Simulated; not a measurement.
# 1T-CoS₂ bilayer: X-ray emission and the states behind it

1T-CoS₂ bilayer, with a = 3.351 Å in the plane. A PBEsol calculation by the program (a plane-wave cutoff of 420 eV and 12 × 12 × 1 k-points). Each emission line was made from the density of states around the emitting atom, broadened by 0.8 eV (Gaussian, full width) and by the core hole's lifetime, without transition matrix elements; energies count from the valence-band top, not from the core level.

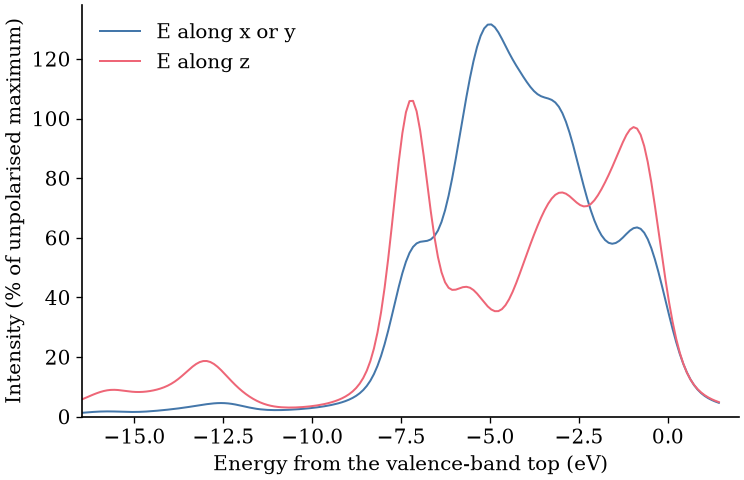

Peaks of over 60 % of a curve's maximum lie at −5.0 eV with E along x or y; −7.2, −3.0 and −1.0 eV with E along z. The S K-beta line shows p states of S, and light polarised along an axis picks the p orbitals that point along it. The difference between the curves is the anisotropy of these orbitals in the crystal.

Run time: 47 s on 2 threads of Arm Neoverse V1, shared host (SCF, states at listed k-points, fields at the nuclei and DOS, PBEsol, spin-polarised, CoS2, 6 atoms, k-mesh 12×12×1, cutoff 420 eV).
